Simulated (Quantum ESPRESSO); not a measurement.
# KCl: band edges, effective masses and transport

Wanted: the gap, valleys, effective masses and constant-relaxation-time transport of KCl.

Program: Quantum ESPRESSO 7.5. Level of theory: DFT LDA, scalar-relativistic, plane waves, PseudoDojo stringent norm-conserving pseudopotentials. Results are calculated unless marked as measured.

## Step 1: The structure

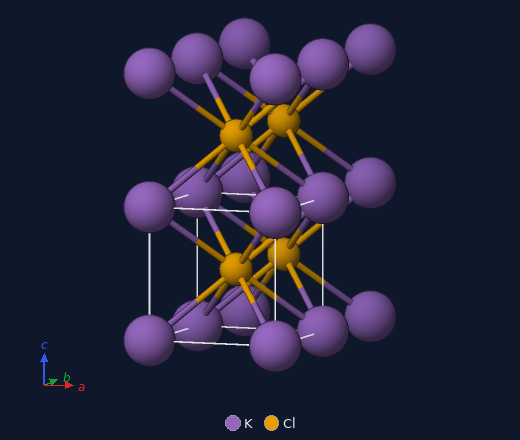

The cell as given, slightly off an axis (potassium purple, chlorine orange). 1×2×2 cells are drawn. Some periodic images of atoms are drawn too.

## Step 2: A first look on a coarse mesh

A cheap first run: it tells metal from semiconductor and sets the mesh and the occupations of what follows.

Contents of probe.in:

```
&control
   calculation = 'scf'
   prefix = 'x'
   outdir = './tmp'
   pseudo_dir = './pseudo'
   tprnfor = .true.
   tstress = .true.
   verbosity = 'high'
/
&system
   ibrav = 0
   nat = 2
   ntyp = 2
   ecutwfc = 72.0
   occupations = 'smearing'
   smearing = 'gaussian'
   degauss = 0.01
/
&electrons
   conv_thr = 1.0d-07
   mixing_beta = 0.7
   electron_maxstep = 100
/
ATOMIC_SPECIES
 K      39.0983  K.upf
 Cl     35.4500  Cl.upf
CELL_PARAMETERS angstrom
     3.839196000    0.000000000    0.000000000
     0.000000000    3.839196000    0.000000000
     0.000000000    0.000000000    3.839196000
ATOMIC_POSITIONS crystal
 K      0.000000000   0.000000000   0.000000000
 Cl     0.500000000   0.500000000   0.500000000
K_POINTS automatic
 6 6 6 0 0 0
```

The run is started by

```
$ OMP_NUM_THREADS=1 mpirun -n 4 pw.x -nk 4 -in probe.in > probe.out
```

The log of the run:

```text
Program PWSCF v.7.5

     This program is part of the open-source Quantum ESPRESSO suite
     for quantum simulation of materials; please cite
         "P. Giannozzi et al., J. Phys.:Condens. Matter 21 395502 (2009);
         "P. Giannozzi et al., J. Phys.:Condens. Matter 29 465901 (2017);
         "P. Giannozzi et al., J. Chem. Phys. 152 154105 (2020);
     in publications or presentations arising from this work. More details at

     Message from routine setup:
     using ibrav=0 with symmetry is DISCOURAGED, use correct ibrav instead

     G-vector sticks info
     --------------------
     sticks:   dense  smooth     PW     G-vecs:    dense   smooth      PW
     Sum        1201    1201    357                31439    31439    5041

     Using Slab Decomposition

     bravais-lattice index     =            0
     lattice parameter (alat)  =       7.2550  a.u.
     unit-cell volume          =     381.8717 (a.u.)^3
     number of atoms/cell      =            2
     number of atomic types    =            2
     number of electrons       =        16.00
     number of Kohn-Sham states=           12
     kinetic-energy cutoff     =      72.0000  Ry
     charge density cutoff     =     288.0000  Ry
     scf convergence threshold =      1.0E-07
     mixing beta               =       0.7000
     number of iterations used =            8  plain     mixing
     Exchange-correlation= SLA  PW   NOGX NOGC
                           (   1   4   0   0   0   0   0)

     celldm(1)=   7.255029  celldm(2)=   0.000000  celldm(3)=   0.000000
     celldm(4)=   0.000000  celldm(5)=   0.000000  celldm(6)=   0.000000

     crystal axes: (cart. coord. in units of alat)
               a(1) = (   1.000000   0.000000   0.000000 )
               a(2) = (   0.000000   1.000000   0.000000 )
               a(3) = (   0.000000   0.000000   1.000000 )

     reciprocal axes: (cart. coord. in units 2 pi/alat)
               b(1) = (  1.000000  0.000000  0.000000 )
               b(2) = (  0.000000  1.000000  0.000000 )
               b(3) = (  0.000000  0.000000  1.000000 )

     PseudoPot. # 1 for K  read from file:
     ./pseudo/K.upf
     Pseudo is Norm-conserving + core correction, Zval =  9.0
     Using radial grid of 2170 points,  6 beta functions with:
                l(1) =   0
                l(2) =   0
                l(3) =   1
                l(4) =   1
                l(5) =   2
                l(6) =   2

     PseudoPot. # 2 for Cl read from file:
     ./pseudo/Cl.upf
     Pseudo is Norm-conserving + core correction, Zval =  7.0
     Using radial grid of 1016 points,  6 beta functions with:
                l(1) =   0
                l(2) =   0
                l(3) =   1
                l(4) =   1
                l(5) =   2
                l(6) =   2

     atomic species   valence    mass     pseudopotential
     K                 9.00    39.09830     K ( 1.00)
     Cl                7.00    35.45000     Cl( 1.00)

     48 Sym. Ops., with inversion, found

                                    s                        frac. trans.

      isym =  1     identity

 cryst.   s( 1) = (     1          0          0      )
                  (     0          1          0      )
                  (     0          0          1      )

 cart.    s( 1) = (  1.0000000  0.0000000  0.0000000 )
                  (  0.0000000  1.0000000  0.0000000 )
                  (  0.0000000  0.0000000  1.0000000 )

      isym =  2     180 deg rotation - cart. axis [0,0,1]

 cryst.   s( 2) = (    -1          0          0      )
                  (     0         -1          0      )
                  (     0          0          1      )

 cart.    s( 2) = ( -1.0000000  0.0000000  0.0000000 )
                  (  0.0000000 -1.0000000  0.0000000 )
                  (  0.0000000  0.0000000  1.0000000 )

      isym =  3     180 deg rotation - cart. axis [0,1,0]

 cryst.   s( 3) = (    -1          0          0      )
                  (     0          1          0      )
                  (     0          0         -1      )

 cart.    s( 3) = ( -1.0000000  0.0000000  0.0000000 )
                  (  0.0000000  1.0000000  0.0000000 )
                  (  0.0000000  0.0000000 -1.0000000 )

      isym =  4     180 deg rotation - cart. axis [1,0,0]

 cryst.   s( 4) = (     1          0          0      )
                  (     0         -1          0      )
                  (     0          0         -1      )

 cart.    s( 4) = (  1.0000000  0.0000000  0.0000000 )
                  (  0.0000000 -1.0000000  0.0000000 )
                  (  0.0000000  0.0000000 -1.0000000 )

      isym =  5     180 deg rotation - cart. axis [1,1,0]

 cryst.   s( 5) = (     0          1          0      )
[...]
cart.    s( 5) = (  0.0000000  1.0000000  0.0000000 )
[...]
isym =  6     180 deg rotation - cart. axis [1,-1,0]

 cryst.   s( 6) = (     0         -1          0      )
[...]
cart.    s( 6) = (  0.0000000 -1.0000000  0.0000000 )
[...]
isym =  7      90 deg rotation - cart. axis [0,0,-1]

 cryst.   s( 7) = (     0         -1          0      )
[...]
cart.    s( 7) = (  0.0000000  1.0000000  0.0000000 )
[...]
isym =  8      90 deg rotation - cart. axis [0,0,1]

 cryst.   s( 8) = (     0          1          0      )
[...]
cart.    s( 8) = (  0.0000000 -1.0000000  0.0000000 )
[...]
isym =  9     180 deg rotation - cart. axis [1,0,1]

 cryst.   s( 9) = (     0          0          1      )
[...]
cart.    s( 9) = (  0.0000000  0.0000000  1.0000000 )
[...]
isym = 10     180 deg rotation - cart. axis [-1,0,1]

 cryst.   s(10) = (     0          0         -1      )
[...]
cart.    s(10) = (  0.0000000  0.0000000 -1.0000000 )
[...]
isym = 11      90 deg rotation - cart. axis [0,1,0]

 cryst.   s(11) = (     0          0         -1      )
[...]
cart.    s(11) = (  0.0000000  0.0000000  1.0000000 )
[...]
isym = 12      90 deg rotation - cart. axis [0,-1,0]

 cryst.   s(12) = (     0          0          1      )
[...]
cart.    s(12) = (  0.0000000  0.0000000 -1.0000000 )
[...]
isym = 13     180 deg rotation - cart. axis [0,1,1]

 cryst.   s(13) = (    -1          0          0      )
[...]
cart.    s(13) = ( -1.0000000  0.0000000  0.0000000 )
[...]
-25.7783 -10.6509  -9.4461  -9.3441  -9.2768   0.5181   1.3814   1.7469
     8.4205   9.1036   9.9821  11.6460

     occupation numbers
     1.0000   1.0000   1.0000   1.0000   1.0000   1.0000   1.0000   1.0000
     0.0000   0.0000   0.0000   0.0000

          k = 0.0000 0.1667-0.5000 (  3966 PWs)   bands (ev):

   -25.7732 -10.6696  -9.4124  -9.3363  -9.3022   0.2232   1.4133   1.7577
     9.1101   9.3018  10.1474  11.5759

     occupation numbers
     1.0000   1.0000   1.0000   1.0000   1.0000   1.0000   1.0000   1.0000
     0.0000   0.0000   0.0000   0.0000

          k = 0.0000 0.3333 0.3333 (  3922 PWs)   bands (ev):

   -25.7685 -10.5238  -9.5550  -9.3714  -9.3305   0.6728   0.8950   1.8274
     8.3532   9.0729  10.9622  11.0786

     occupation numbers
     1.0000   1.0000   1.0000   1.0000   1.0000   1.0000   1.0000   1.0000
     0.0000   0.0000   0.0000   0.0000

          k = 0.0000 0.3333-0.5000 (  3936 PWs)   bands (ev):

[...]
occupation numbers
[...]
k = 0.0000-0.5000-0.5000 (  3932 PWs)   bands (ev):

[...]
occupation numbers
[...]
k = 0.1667 0.1667 0.1667 (  3929 PWs)   bands (ev):

[...]
occupation numbers
[...]
k = 0.1667 0.1667 0.3333 (  3943 PWs)   bands (ev):

[...]
occupation numbers
[...]
k = 0.1667 0.1667-0.5000 (  3938 PWs)   bands (ev):

[...]
occupation numbers
[...]
k = 0.1667 0.3333 0.3333 (  3942 PWs)   bands (ev):

[...]
occupation numbers
[...]
k = 0.1667 0.3333-0.5000 (  3932 PWs)   bands (ev):

[...]
occupation numbers
[...]
k = 0.1667-0.5000-0.5000 (  3948 PWs)   bands (ev):

[...]
occupation numbers
[...]
k = 0.3333 0.3333 0.3333 (  3944 PWs)   bands (ev):

   -25.7545 -10.3442  -9.5167  -9.5167  -9.4469   0.8332   0.8332   0.8778
     9.5725  10.1325  10.1326  10.5644

     occupation numbers
     1.0000   1.0000   1.0000   1.0000   1.0000   1.0000   1.0000   1.0000
     0.0000   0.0000   0.0000   0.0000

          k = 0.3333 0.3333-0.5000 (  3934 PWs)   bands (ev):

   -25.7498 -10.2756  -9.5396  -9.5175  -9.5039   0.5808   0.8114   0.9253
     9.4052   9.9935  10.2647  11.2354

     occupation numbers
     1.0000   1.0000   1.0000   1.0000   1.0000   1.0000   1.0000   1.0000
     0.0000   0.0000   0.0000   0.0000

          k = 0.3333-0.5000-0.5000 (  3960 PWs)   bands (ev):

   -25.7452 -10.2022  -9.5711  -9.5711  -9.4981   0.5943   0.5943   0.8522
     9.4336  10.3510  10.3510  10.9300

     occupation numbers
     1.0000   1.0000   1.0000   1.0000   1.0000   1.0000   1.0000   1.0000
     0.0000   0.0000   0.0000   0.0000

          k =-0.5000-0.5000-0.5000 (  3912 PWs)   bands (ev):

   -25.7406 -10.1654  -9.5566  -9.5566  -9.5566   0.5606   0.5606   0.5606
    10.3320  10.3320  10.3320  11.5671

     occupation numbers
     1.0000   1.0000   1.0000   1.0000   1.0000   1.0000   1.0000   1.0000
     0.0000   0.0000   0.0000   0.0000

     the Fermi energy is     3.8493 ev

!    total energy              =     -92.92149975 Ry
     estimated scf accuracy    <       0.00000006 Ry
     smearing contrib. (-TS)   =      -0.00000000 Ry
     internal energy E=F+TS    =     -92.92149975 Ry

     The total energy is F=E-TS. E is the sum of the following terms:
     one-electron contribution =     -24.19691648 Ry
     hartree contribution      =      17.43685028 Ry
     xc contribution           =     -21.39358687 Ry
     ewald contribution        =     -64.76784668 Ry

     convergence has been achieved in   6 iterations

     Forces acting on atoms (cartesian axes, Ry/au):

     atom    1 type  1   force =     0.00000000    0.00000000    0.00000000
     atom    2 type  2   force =     0.00000000    0.00000000    0.00000000
     The non-local contrib.  to forces
     atom    1 type  1   force =     0.00000000    0.00000000    0.00000000
     atom    2 type  2   force =     0.00000000    0.00000000    0.00000000
     The ionic contribution  to forces
     atom    1 type  1   force =    -0.00000000   -0.00000000   -0.00000000
     atom    2 type  2   force =     0.00000000    0.00000000    0.00000000
     The local contribution  to forces
     atom    1 type  1   force =    -0.00000000    0.00000000    0.00000000
     atom    2 type  2   force =     0.00000000    0.00000000    0.00000000
     The core correction contribution to forces
     atom    1 type  1   force =    -0.00000000   -0.00000000    0.00000000
     atom    2 type  2   force =    -0.00000000   -0.00000000   -0.00000000
     The Hubbard contrib.    to forces
     atom    1 type  1   force =     0.00000000    0.00000000    0.00000000
     atom    2 type  2   force =     0.00000000    0.00000000    0.00000000
     The SCF correction term to forces
     atom    1 type  1   force =     0.00000000   -0.00000000   -0.00000000
     atom    2 type  2   force =    -0.00000000    0.00000000    0.00000000

     Total force =     0.000000     Total SCF correction =     0.000000

     Computing stress (Cartesian axis) and pressure

          total   stress  (Ry/bohr**3)                   (kbar)     P=      -31.66
  -0.00021525   0.00000000   0.00000000          -31.66        0.00        0.00
   0.00000000  -0.00021525   0.00000000            0.00      -31.66        0.00
   0.00000000   0.00000000  -0.00021525            0.00        0.00      -31.66

     kinetic stress (kbar)   8120.21      0.00      0.00
                                0.00   8120.21      0.00
                                0.00      0.00   8120.21

     local   stress (kbar)  -6415.52     -0.00     -0.00
                               -0.00  -6415.52     -0.00
                               -0.00     -0.00  -6415.52

     nonloc. stress (kbar)   6526.22      0.00      0.00
                                0.00   6526.22      0.00
                                0.00      0.00   6526.22

     hartree stress (kbar)   2239.01      0.00      0.00
                                0.00   2239.01     -0.00
                                0.00     -0.00   2239.01

     exc-cor stress (kbar)    660.34      0.00      0.00
                                0.00    660.34      0.00
                                0.00      0.00    660.34

     corecor stress (kbar)  -2845.29     -0.00     -0.00
                               -0.00  -2845.29     -0.00
                               -0.00     -0.00  -2845.29

     ewald   stress (kbar)  -8316.65     -0.00     -0.00
                               -0.00  -8316.65     -0.00
                               -0.00     -0.00  -8316.65

     hubbard stress (kbar)      0.00      0.00      0.00
                                0.00      0.00      0.00
                                0.00      0.00      0.00

     DFT-D   stress (kbar)      0.00      0.00      0.00
[...]
XDM     stress (kbar)      0.00      0.00      0.00
[...]
dft-nl  stress (kbar)      0.00      0.00      0.00
                                0.00      0.00      0.00
                                0.00      0.00      0.00

     TS-vdW  stress (kbar)      0.00      0.00      0.00
                                0.00      0.00      0.00
                                0.00      0.00      0.00

     MDB     stress (kbar)      0.00      0.00      0.00
                                0.00      0.00      0.00
                                0.00      0.00      0.00

     3D-RISM stress (kbar)      0.00      0.00      0.00
                                0.00      0.00      0.00
                                0.00      0.00      0.00

     Writing all to output data dir ./tmp/x.save/ :
     XML data file, charge density, pseudopotentials, collected wavefunctions

   JOB DONE.
```

Elapsed: 2.9 s, on 4 MPI ranks of Arm Neoverse V2, shared host; peak memory 0.09 GiB.

Numbers from this step:

* free energy: -1264.2614 eV
* energy per atom: -632.1307 eV
* volume per atom: 28.29 Å³
* pressure: -3.166 GPa
* gap on the ground-state mesh: 4.364 eV

The cell starts stretched (-3.2 GPa), and the mesh shows a gap of 4.36 eV.

(Continued in part 2 of 5.)

[Launcher and loader lines and one remark on files are left out of these logs.]

[Logs are printed without paths, hosts, clocks, repeated set-up lines and the standing remarks that a program may print on its own settings, such as how far it seeks lower states.]

[Hosts, paths, dates, database ids (printed as entryN), source tags and the programs' standing remarks are cut or masked in the printed files.]
